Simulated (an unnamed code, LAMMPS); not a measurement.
# Elastic response of glassy 77SiO2-6B2O3-8CaO-8MgO (mol %) (142 atoms): runs compared

Aim: relax glassy 77SiO2-6B2O3-8CaO-8MgO (mol %) (142 atoms), then change its volume and shape to read moduli from the stress.

Computed with the unnamed code: Kohn-Sham DFT, PBE, PAW (set soft_2), plane waves.

## 1. The cell as built

The cell holds 142 atoms: 37 Si, 6 B, 4 Ca, 4 Mg and 91 O. Its edges and angles: a = 12.114 Å, b = 12.114 Å, c = 12.114 Å, α = 90.0°, β = 90.0°, γ = 90.0°. 142 atoms (37 Si, 6 B, 4 Ca, 4 Mg, 91 O) placed at random at 2.31 g/cm³, melted at 3000 K for 20 ps at fixed volume with the Buckingham and Coulomb pair potential of Guillot and Sator (Geochim. Cosmochim. Acta 71, 1249 (2007)) with the boron terms of Wang et al. (J. Non-Cryst. Solids 498, 294 (2018)). Quenched from 3000 K to 300 K at 1000 K/ps and fixed volume, held 10 ps at zero pressure.

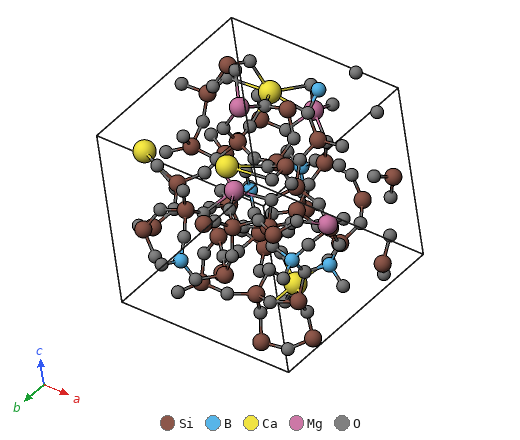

The cell as built. Bonds to atoms that aren't drawn are left out. Some periodic images of atoms are drawn too.

What the set-up can't give: The quench rate of 1000 K/ps far exceeds what a furnace or splat quench reaches, so expect more defects and frozen-in strain than in a real sample. The network of bonds at the start is that of the classical potential that made the cell, and needn't be the one that DFT or experiment would give. Sampling is at Γ alone.

## 2. The reference run

The reference is a single point at the end of the relaxation.

Every strained cell starts from the geometry of this run, and its atoms are relaxed with the cell held.

Its input, with most atom lines left out:

```yaml
crystal:
  lattice:
    - [12.44743, -0.23839, -0.08467]
    - [-0.23839, 12.089, -0.08849]
    - [-0.08467, -0.08849, 12.66728]
  atoms:
    - { symbol: Si, position: [0.32344, 0.1654, 0.42559] }
    - { symbol: Si, position: [0.22855, 0.33265, 0.58875] }
    - { symbol: Si, position: [0.9419, 0.48293, 0.36119] }
    - { symbol: Si, position: [0.00978, 0.37859, 0.05809] }
    - { symbol: Si, position: [0.66062, 0.26625, 0.18936] }
    - { symbol: Si, position: [0.76415, 0.61302, 0.04091] }
    - { symbol: Si, position: [0.06098, 0.0963, 0.84676] }
    [... atom lines 8 to 142 left out ...]
kpoints:
  mp_grid: { grid: [1, 1, 1] }
hamiltonian:
  xc: pbe
scf:
  occupations: { method: fixed }
output:
  forces: true
  stress: true
  populations: intrinsic
  dos:
    method: { smearing: { sigma: 0.15 } }
    de: 0.1
    projected: { site_lists: { B: [B], Ca: [Ca], Mg: [Mg], O: [O], Si: [Si] } }
  eigenvalues: true
  write_density: true
  write_potential: true
  volumetric_format: npy
```

- free energy per atom: -642.3248 eV/atom
- r.m.s. force component: 0.0103 eV/Å
- pressure: 0.02052 GPa

Filled and empty levels are parted by 3.13 eV (at Γ alone); a semilocal functional tends to put such gaps too low. In a disordered cell it changes from sample to sample, and tail or defect levels can set it.

## 3. The runs

Each row is one run, on 4 threads of Intel Xeon Platinum 8488C (Sapphire Rapids), shared host. The free energy is the program's total, comparable only between runs with the same functional, potentials and atoms.

| run | atoms | outcome | ionic steps, all passes | free energy (eV) | time | host memory (GiB) |
| --- | --- | --- | --- | --- | --- | --- |
| Single point at the start | 142 | converged | - | -91196.539 | 14 s | 2.6 |
| Cell and atoms relaxed | 142 | converged | 52 | -91210.118 | 11 min | 2.9 |
| Single point at the relaxed geometry | 142 | converged | - | -91210.118 | 28 s | 3.1 |
| Volume -3 % | 142 | converged | 10 | -91209.873 | 3.1 min | 3.1 |
| Volume +3 % | 142 | converged | 10 | -91209.973 | 3.2 min | 3.2 |
| Volume -6 % | 142 | converged | 14 | -91209.189 | 4.4 min | 3.0 |
| Volume +6 % | 142 | converged | 26 | -91209.696 | 8.8 min | 3.3 |
| Volume -10 % | 142 | converged | 19 | -91207.577 | 5.9 min | 3.0 |
| Stretched by 1 % along x | 142 | converged | 7 | -91210.091 | 2.3 min | 3.1 |
| Compressed by 1 % along x | 142 | converged | 4 | -91210.058 | 86 s | 3.1 |
| Sheared by 2 % in xy | 142 | cut at the time limit | 6 | -91210.028 | 1.8 min | 3.1 |

In some runs the program notes that the exchange-correlation potential is rough where the density is thin and the SCF threshold is loose for the stress.

## 4. Pressure against volume

Atoms are relaxed at each volume, in the scaled cell.

```
volume change (%)  volume (Å³/atom)  energy change (meV/atom)  pressure (GPa)  largest move on relaxing (Å)  bonds  gap (eV)
              -10            12.075                     17.89            4.44                          0.65    211                3.43
               -6            12.612                      6.54            2.65                          0.32    209                3.24
               -3            13.015                      1.73            1.30                          0.17    209                3.17
               +0            13.417                      0.00            0.02                             -    207                3.13
               +3            13.820                      1.02           -0.96                          0.25    205                3.16
               +6            14.222                      2.97           -1.60                          0.73    206                3.16
```

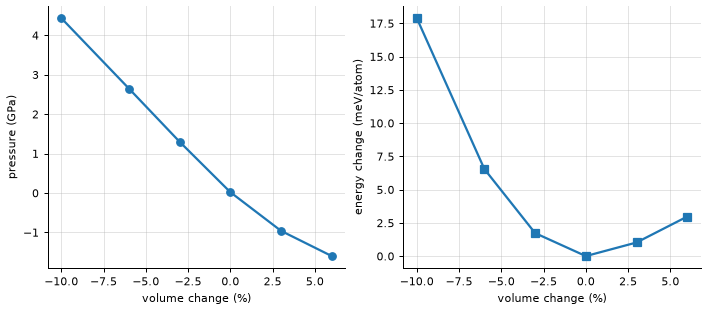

Pressure and energy against volume.

## 5. Uniaxial strain and shear

Stress (GPa, compression positive) less that of the relaxed cell, atoms relaxed:

| strain | xx | yy | zz | xy | energy change (meV/atom) |
| --- | --- | --- | --- | --- | --- |
| stretched by 1 % along x | -0.619 | -0.174 | 0.035 | 0.050 | 0.19 |
| compressed by 1 % along x | 1.032 | 0.268 | 0.284 | -0.018 | 0.42 |

## 6. Findings

The bulk modulus, from the slope of pressure against ln V over the three points nearest the relaxed volume, is 37.7 GPa; between neighbouring points the slope runs 41, 43, 42, 33 and 22 GPa from the smallest volume up, without a steady fall, so no pressure derivative is given. The count of bonds runs from 205 to 211 over the series, so at some points contacts cross the cutoffs. At -10 % and +6 % some atom moved by over 0.5 Å on relaxing, so those points may sit in another local minimum. The gap goes from 3.43 eV at the smallest volume to 3.16 eV at the largest, not monotonically (lowest 3.13, highest 3.43 eV), on the run's k-points. Stretch and compression disagree (xx stress changes of -0.62 and 1.03 GPa), so C11 is only a mean of unlike responses. In the Cartesian axes of the cell, finite differences give C11 = 82.5, C12 = 22.1 and C13 = 12.5 GPa.

Caveats: Strains are finite and relaxations stop at the force tolerance of the input, which can leave moduli too stiff; they are those of a static cell at zero temperature. Volumes are changed with the cell's shape held, so in an anisotropic solid the modulus lies over the one under free hydrostatic load. The program notes that the SCF threshold of the relaxations is loose for the stress.

The DFT runs together took 43 min of wall time.

[Logs are printed without paths, hosts, clocks, repeated set-up lines and the standing remarks that a program may print on its own settings, such as how far it seeks lower states.]

[Hosts, paths, dates, database ids (printed as entryN), source tags and the programs' standing remarks are cut or masked in the printed files.]
